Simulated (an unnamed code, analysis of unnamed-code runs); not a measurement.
# V_S-F_S in monolayer BiS2: energy, spin and levels, part 2 of 3

Question: what does V_S-F_S cost in monolayer BiS2, which spin state does it take, and where do its states lie against the vacuum level? Model: a cell of 36 host atoms with 2 S taken out and 1 F put in, with vacuum above and below.

unnamed code; plane-wave PAW DFT, PBE; supercells relaxed in a periodic cell with vacuum, the primitive cell and the final single points with the Coulomb interaction cut along the normal.

So far. Step 4 (Band edges against the vacuum level): The band edges were searched for over the zone, on the density of this mesh. The valence top lies 5.71 eV and the conduction bottom 4.23 eV below the vacuum level: a gap of 1.47 eV.

### 5. Relaxing the neutral defect

Level of this step: plane-wave PAW DFT, PBE, fully periodic cell with vacuum; relaxation of a defect in a monolayer at fixed charge, a uniform background where charged (unnamed code).

Atoms start from random displacements, so no symmetry is imposed. The relaxation runs in a plain periodic cell, 17 Å high against 33 Å with the cut-off, with 14 Å between the perfect sheet and its image; that is cheaper, but a defect with a dipole feels the field of its images there. The electron count is odd, and the moment is held at 1 μB.

q0_M1.relax/input.yaml reads:

```yaml
crystal:
  lattice:
    - [15.70912329, -0.23361147, 0.0]
    - [-3.04104643, 11.93451618, 0.0]
    - [0.0, 0.0, 17.0]
  atoms:
    - { symbol: Bi, position: [0.48865678, 0.32955226, 0.47297115] }
    - { symbol: Bi, position: [0.19849686, 0.23283229, 0.52702885] }
    - { symbol: S, position: [0.09314728, 0.03104909, 0.59207021] }
    - { symbol: S, position: [0.30087892, 0.10029297, 0.4509284] }
    - { symbol: S, position: [0.09400635, 0.19800212, 0.40792979] }
    - { symbol: S, position: [0.38627471, 0.12875824, 0.5490716] }
    - { symbol: Bi, position: [0.48865678, 0.66288559, 0.47297115] }
    - { symbol: Bi, position: [0.19849686, 0.56616562, 0.52702885] }
    - { symbol: S, position: [0.09314728, 0.36438243, 0.59207021] }
    - { symbol: F, position: [0.30087892, 0.43362631, 0.4509284] }
    - { symbol: S, position: [0.09400635, 0.53133545, 0.40792979] }
    - { symbol: Bi, position: [0.48865678, 0.99621893, 0.47297115] }
    - { symbol: Bi, position: [0.19849686, 0.89949895, 0.52702885] }
    - { symbol: S, position: [0.09314728, 0.69771576, 0.59207021] }
    - { symbol: S, position: [0.30087892, 0.76695964, 0.4509284] }
    - { symbol: S, position: [0.09400635, 0.86466878, 0.40792979] }
    - { symbol: S, position: [0.38627471, 0.7954249, 0.5490716] }
    - { symbol: Bi, position: [0.98865678, 0.32955226, 0.47297115] }
    - { symbol: Bi, position: [0.69849686, 0.23283229, 0.52702885] }
    - { symbol: S, position: [0.59314728, 0.03104909, 0.59207021] }
    - { symbol: S, position: [0.80087892, 0.10029297, 0.4509284] }
    - { symbol: S, position: [0.59400635, 0.19800212, 0.40792979] }
    - { symbol: S, position: [0.88627471, 0.12875824, 0.5490716] }
    - { symbol: Bi, position: [0.98865678, 0.66288559, 0.47297115] }
    - { symbol: Bi, position: [0.69849686, 0.56616562, 0.52702885] }
    - { symbol: S, position: [0.59314728, 0.36438243, 0.59207021] }
    - { symbol: S, position: [0.80087892, 0.43362631, 0.4509284] }
    - { symbol: S, position: [0.59400635, 0.53133545, 0.40792979] }
    - { symbol: S, position: [0.88627471, 0.46209157, 0.5490716] }
    - { symbol: Bi, position: [0.98865678, 0.99621893, 0.47297115] }
    - { symbol: Bi, position: [0.69849686, 0.89949895, 0.52702885] }
    - { symbol: S, position: [0.59314728, 0.69771576, 0.59207021] }
    - { symbol: S, position: [0.80087892, 0.76695964, 0.4509284] }
    - { symbol: S, position: [0.59400635, 0.86466878, 0.40792979] }
    - { symbol: S, position: [0.88627471, 0.7954249, 0.5490716] }
basis:
  ecutwfc: 420
  xc_grid: 2
hamiltonian:
  xc: pbe
kpoints:
  mp_grid: { grid: [2, 1, 1] }
magnetization:
  spin_polarized: true
  initial_magnetization: 1
  spin_locking: { lock_magnetization: hard }
scf:
  occupations: { method: fixed }
  max_iter: 60
output:
  forces: true
relax:
  f_tol: 0.03
  max_steps: 80
  random_displacement: { amplitude: 0.03, seed: 8327 }
```

The run is started by

```
$ dft run input.yaml --threads 4 --pin off --max-ram 10362MiB --backend cpu --events-out ev --progress --plain --runs-dir out
```

Numbers of over 12 decimals in the logs are rounded to 6 here.

The program printed:

```text
[...]
Crystal: 35 atoms, lattice volume = 3175.096 Å³
Basis set: ecut = 420 eV, 62085 PW (Γ), exchange–correlation on 216×180×240 points (8 copies of the dense FFT grid, shifted against one another)
Bands: 195, of which v1, the nominal top of the filled ones, is band 160 counted from 1 (159 counted from 0)
Symmetry: 1 space group operations
k-points: 2
[...]
Starting moments: Σ|m| = 1 μB on 35 of 35 sites
[...]
SCF iter   1: F=—  HF=-169429.569190 eV  |F-HF|=—  |Δ(HF+E_count)|=         —  Δρ=1.30e-2 (↑1.26e-2 ↓1.30e-2)  dr2=3.90e1  dr2_m=1.37e-2  M=1.000 μB ∫|m|=1.007 μB  β_m=0.30  ethr=3.10e-3  ⟨swp⟩=5.0  Hψ=2320  notcnv=0  defer=116
[...]
spin=Collinear: Resta preconditioning applied to the charge; magnetization (m = ρ↑ − ρ↓) channel mixes plain (no charge-response kernel on spin).
SCF iter   2: F=—  HF=-169420.458660 eV  |F-HF|=—  |Δ(HF+E_count)|=    9.11e0  Δρ=6.27e-3 (↑5.98e-3 ↓6.27e-3)  dr2=6.72e0  dr2_m=7.74e-3  M=1.000 μB ∫|m|=1.011 μB  β_m=0.39  ethr=3.10e-3  ⟨swp⟩=3.0  Hψ=1291  notcnv=0  defer=131
[...]
SCF iter  12: F=-169418.942966 eV  HF=-169418.942966 eV  |F-HF|=1.31e-7  |Δ(HF+E_count)|=   7.37e-7  Δρ=1.69e-6 (↑1.62e-6 ↓1.69e-6)  dr2=4.12e-7  dr2_m=3.26e-8  M=1.000 μB ∫|m|=1.115 μB  ethr=2.79e-10  ⟨swp⟩=2.5  Hψ=1436  notcnv=0
SCF 1 converged in 12 iterations: F = -169418.942966 eV  dr2 = 4.12e-7
[...]
relax step   1: F+E_penalty+E_count = -169418.94296633 eV  Δ(F+E_penalty+E_count) = +0.000e0 eV  max|allowed force component| = 9.596e-1 eV/Å  Δτ_max = 0.0000 Å  (12 SCF iters, dr2 threshold 2.25e-5 eV, accepted)
[...]
relax step   2: F+E_penalty+E_count = -169419.32422249 eV  Δ(F+E_penalty+E_count) = -3.813e-1 eV  max|allowed force component| = 6.679e-1 eV/Å  Δτ_max = 0.1948 Å  (7 SCF iters, dr2 threshold 5.76e-5 eV, accepted)
relax step   3: F+E_penalty+E_count = -169419.54694668 eV  Δ(F+E_penalty+E_count) = -2.227e-1 eV  max|allowed force component| = 4.347e-1 eV/Å  Δτ_max = 0.1950 Å  (7 SCF iters, dr2 threshold 2.79e-5 eV, accepted)
relax step   4: F+E_penalty+E_count = -169419.64641899 eV  Δ(F+E_penalty+E_count) = -9.947e-2 eV  max|allowed force component| = 1.210e-1 eV/Å  Δτ_max = 0.1949 Å  (6 SCF iters, dr2 threshold 8.01e-5 eV, accepted)
relax step   5: F+E_penalty+E_count = -169419.60684284 eV  Δ(F+E_penalty+E_count) = +3.958e-2 eV  max|allowed force component| = 2.781e-1 eV/Å  Δτ_max = 0.2000 Å  (10 SCF iters, dr2 threshold 1.13e-6 eV, rejected (line search))
relax step   6: F+E_penalty+E_count = -169419.66935451 eV  Δ(F+E_penalty+E_count) = -2.294e-2 eV  max|allowed force component| = 4.429e-2 eV/Å  Δτ_max = 0.1000 Å  (11 SCF iters, accepted)
relax step   7: F+E_penalty+E_count = -169419.66613805 eV  Δ(F+E_penalty+E_count) = +3.216e-3 eV  max|allowed force component| = 7.903e-2 eV/Å  Δτ_max = 0.0744 Å  (11 SCF iters, rejected (line search))
relax step   8: F+E_penalty+E_count = -169419.67201525 eV  Δ(F+E_penalty+E_count) = -2.661e-3 eV  max|allowed force component| = 3.819e-2 eV/Å  Δτ_max = 0.0356 Å  (10 SCF iters, accepted)
[...]
relax step   9: F+E_penalty+E_count = -169419.67320295 eV  Δ(F+E_penalty+E_count) = -1.188e-3 eV  max|allowed force component| = 2.682e-2 eV/Å  Δτ_max = 0.0171 Å  (8 SCF iters, accepted)
SCF converged after 8 iterations
Stability checked in part: among states of this total moment the steps that led to this state did not find it unstable. No probe was made; neither looks for a lower state of another moment (fixed_total_moment; see scf.lower_state_search)
Magnetization: 1.0000 μB (160.0000 up, 159.0000 down)
Absolute magnetization: 1.1251 μB (∫|ρ↑−ρ↓|, with the PAW one-centre terms)
[...]
Per-site moments (μB) at R_I (Å): [(0.055640, 1.051520), (0.00550314, 0.987831), (0.0083435, 1.061089), [... 32 left out ...]
Free energy (F): -169419.673203 eV
[...]
Internal energy: -169419.673203 eV  (E = F + TS)
E sigma→0 (E₀):  -169419.673203 eV
Fermi energy:    -0.930822 (↑ -0.930822, ↓ -2.270204) eV
[...]
--- Forces (eV/Å), atoms counted from 1 ---
  atom   1  Bi     0.00756868     0.00238165     0.00199561
  atom   2  Bi     0.00086702    -0.00989984    -0.00462837
  atom   3  S      0.00498159    -0.00476561     0.00220952
  atom   4  S      0.00543314    -0.00975569    -0.00343806
  atom   5  S      0.00495278     0.00972978     0.00459062
  atom   6  S     -0.00349460     0.00010210     0.00369929
  atom   7  Bi     0.01696614    -0.00310289     0.00036390
  atom   8  Bi     0.00512097     0.00014722     0.00525151
  atom   9  S     -0.00030252     0.00118541    -0.01074797
  atom  10  F     -0.01248934     0.01473568    -0.00172862
  atom  11  S      0.00183002    -0.00327567     0.00284166
  atom  12  Bi     0.00683899     0.00485557    -0.00177491
  atom  13  Bi    -0.02681795     0.00178568     0.00407190
  atom  14  S      0.00676324    -0.00458678     0.00123661
  atom  15  S     -0.00069698     0.01276460     0.00033241
  atom  16  S      0.00372959    -0.00520162    -0.00496991
  atom  17  S     -0.00490734    -0.00567333    -0.00003062
  atom  18  Bi     0.00660395    -0.00348348     0.00182928
  atom  19  Bi    -0.00524724     0.00267718    -0.00160092
  atom  20  S      0.00134620     0.00158007     0.00066397
  atom  21  S     -0.00507779    -0.00141949     0.00427788
  atom  22  S     -0.00756963    -0.00439228     0.00208159
  atom  23  S      0.00889507    -0.00388134    -0.00264500
  atom  24  Bi     0.00113747     0.01177570    -0.00198771
[...]
atom  28  S     -0.00571436     0.00556601    -0.00491661
  atom  29  S     -0.00572624     0.00682676    -0.00009322
  atom  30  Bi     0.00387684    -0.00423943    -0.00084921
  atom  31  Bi     0.00293053    -0.00144188     0.00164816
  atom  32  S     -0.00151664     0.00022235     0.00152646
  atom  33  S     -0.00200811     0.00278193    -0.00309514
  atom  34  S     -0.01065358    -0.00228914     0.00147728
  atom  35  S     -0.00022783    -0.00574853    -0.00208436
  max |Σ_I F_I| component: 3.08e-5 eV/Å
--- Relaxed structure (9 steps of the walk, 7 accepted, 0 SCFs on fresh bases) ---
  F+E_penalty+E_count = -169419.67320295 eV   max|allowed force component| = 2.682e-2 eV/Å
  atoms:
    - { symbol: Bi, position: [0.491660, 0.333485, 0.472281] }
    - { symbol: Bi, position: [0.198605, 0.237866, 0.525836] }
    - { symbol: S, position: [0.096813, 0.033408, 0.588277] }
    - { symbol: S, position: [0.304028, 0.105944, 0.449000] }
    - { symbol: S, position: [0.096802, 0.202747, 0.405275] }
    - { symbol: S, position: [0.385599, 0.134080, 0.549619] }
    - { symbol: Bi, position: [0.491477, 0.661389, 0.473708] }
    - { symbol: Bi, position: [0.198592, 0.561326, 0.526014] }
    - { symbol: S, position: [0.088954, 0.362390, 0.591636] }
    - { symbol: F, position: [0.273633, 0.423788, 0.483716] }
    - { symbol: S, position: [0.096659, 0.528817, 0.405580] }
    - { symbol: Bi, position: [0.485010, 0.995155, 0.477679] }
    - { symbol: Bi, position: [0.202552, 0.900952, 0.522152] }
    - { symbol: S, position: [0.097850, 0.698038, 0.589082] }
    - { symbol: S, position: [0.304232, 0.762838, 0.449650] }
    - { symbol: S, position: [0.096712, 0.864915, 0.403991] }
    - { symbol: S, position: [0.385308, 0.790284, 0.550616] }
    - { symbol: Bi, position: [0.988657, 0.329517, 0.469809] }
    - { symbol: Bi, position: [0.697655, 0.232579, 0.526630] }
    - { symbol: S, position: [0.593923, 0.031764, 0.593987] }
    - { symbol: S, position: [0.796397, 0.097493, 0.448549] }
    - { symbol: S, position: [0.588342, 0.197644, 0.409853] }
    - { symbol: S, position: [0.885026, 0.125983, 0.544407] }
    - { symbol: Bi, position: [0.992121, 0.663549, 0.470607] }
    - { symbol: Bi, position: [0.700690, 0.566750, 0.528892] }
    - { symbol: S, position: [0.591918, 0.365481, 0.592634] }
    - { symbol: S, position: [0.799324, 0.435195, 0.450417] }
    - { symbol: S, position: [0.597091, 0.533250, 0.408743] }
    - { symbol: S, position: [0.887536, 0.463455, 0.546515] }
    - { symbol: Bi, position: [0.992130, 0.997616, 0.469219] }
    - { symbol: Bi, position: [0.697631, 0.899349, 0.527515] }
    - { symbol: S, position: [0.592355, 0.695402, 0.593660] }
    - { symbol: S, position: [0.801630, 0.765923, 0.452050] }
    - { symbol: S, position: [0.588346, 0.860226, 0.410667] }
    - { symbol: S, position: [0.891587, 0.798215, 0.546816] }
```

The job ended after 8.6 min (4 threads of Arm Neoverse V1, shared host; peak memory 6.8 GiB; 33 min of CPU time).

In the next tables energies count from the displaced start, and moves from the positions in the input.

Relaxation path:

```tsv
step	energy less that of the first step (eV)	largest force component (eV/Å)
1	0.0000	0.9596
2	-0.3813	0.6679
3	-0.6040	0.4347
4	-0.7035	0.1210
5	-0.6639	0.2781
6	-0.7264	0.0443
7	-0.7232	0.0790
8	-0.7290	0.0382
9	-0.7302	0.0268
```

Relaxation steps 5, 7 were tried and not accepted.

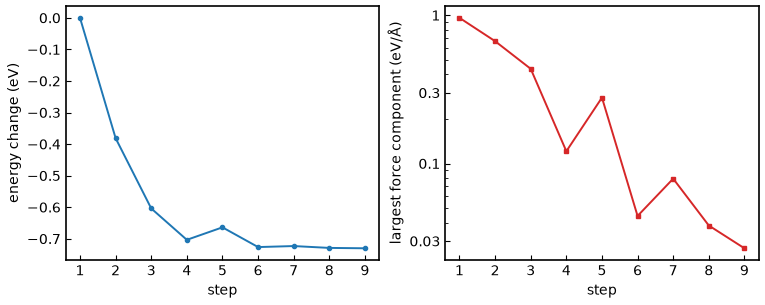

Energy and largest force along the relaxation.

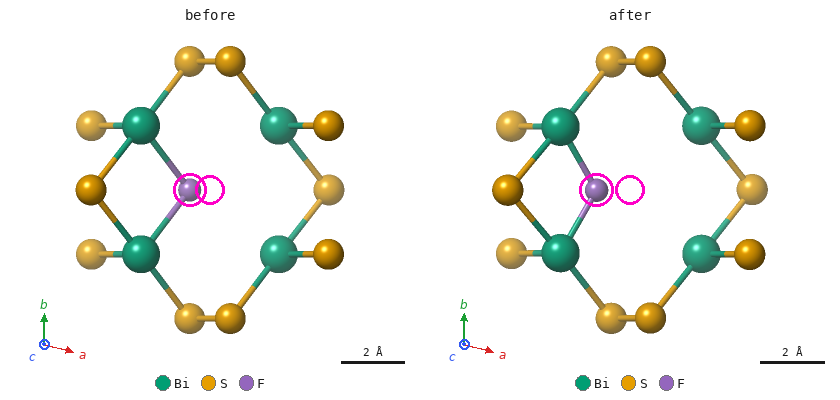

Before and after: the atoms that start within 5 Å of the centre. F10, which moves most, is ringed if it is among them. A ring with no atom in it marks the empty centre.

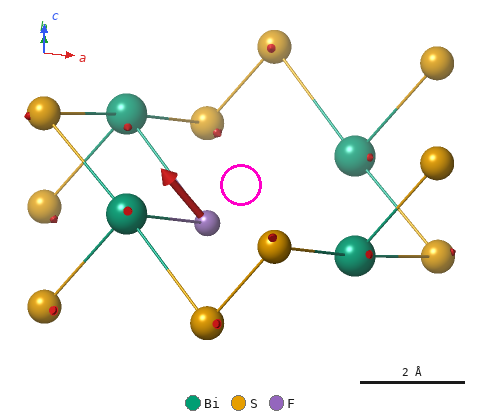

Displacements in the relaxation from the typed sites near the centre, exaggerated, the mean shift taken out; the longest in the cell stands for 0.69 Å. A ring marks the centre wherever it is empty.

The atoms that moved most (Å, from the sites as typed, ahead of the random displacement, the mean shift of all atoms taken out):

```tsv
atom	dx	dy	dz	length
F10	-0.396	-0.110	0.555	0.691
Bi13	0.061	0.018	-0.085	0.106
S34	-0.073	-0.050	0.045	0.099
Bi12	-0.052	-0.011	0.078	0.094
S35	0.077	0.033	-0.040	0.093
S14	0.075	0.004	-0.053	0.092
S22	-0.086	-0.002	0.031	0.091
S3	0.053	0.029	-0.066	0.089
```

Final coordinates:

```xyz
35
Lattice="15.7091 -0.2336 0.0000 -3.0410 11.9345 0.0000 0.0000 0.0000 17.0000" Properties=species:S:1:pos:R:3
Bi    6.7094    3.8651    8.0288
Bi    2.3966    2.7924    8.9392
S     1.4193    0.3761   10.0007
S     4.4538    1.1934    7.6330
S     0.9041    2.3971    6.8897
S     5.6497    1.5101    9.3435
Bi    5.7094    7.7785    8.0530
Bi    1.4127    6.6528    8.9422
S     0.2953    4.3042   10.0578
F     3.0098    4.9938    8.2232
S    -0.0897    6.2886    6.8949
Bi    4.5928   11.7634    8.1205
Bi    0.4421   10.7051    8.8766
S    -0.5856    8.3079   10.0144
S     2.4594    9.0330    7.6440
S    -1.1110   10.2997    6.8678
S     3.6496    9.3416    9.3605
Bi   14.5289    3.7017    7.9868
Bi   10.2523    2.6127    8.9527
S     9.2334    0.2403   10.0978
S    12.2142    0.9775    7.6253
S     8.6413    2.2213    6.9675
S    13.5199    1.2968    9.2549
Bi   13.5675    7.6874    8.0003
Bi    9.2837    6.6002    8.9912
S     8.1871    4.2236   10.0748
S    11.2332    5.0071    7.6571
S     7.7581    6.2246    6.9486
S    12.5330    5.3238    9.2907
Bi   12.5517   11.6743    7.9767
Bi    8.2242   10.5703    8.9678
S     7.1906    8.1609   10.0922
S    10.2637    8.9537    7.6848
S     6.6264   10.1289    6.9813
S    11.5786    9.3180    9.2959
```

The atoms nearest to the centre after the run:

```tsv
atom	distance (Å)
F10	1.096
Bi2	2.998
Bi8	3.000
Bi7	3.053
Bi1	3.055
S28	4.146
S9	4.164
S6	4.173
S15	4.173
S4	4.184
S17	4.185
```

With the common shift of the atoms taken out, the largest displacement is 0.69 Å, and the sheet with its defect is 0.10 Å thicker than the perfect one.

[end of part 2 of 3]

[Logs are printed without paths, hosts, clocks, repeated set-up lines and the standing remarks that a program may print on its own settings, such as how far it seeks lower states.]

[Hosts, paths, dates, database ids (printed as entryN), source tags and the programs' standing remarks are cut or masked in the printed files.]

[Maps of the electrostatic potential energy from the unnamed code leave out the sawtooth potential of an applied field or a dipole correction, so their vacuum need not be flat.]
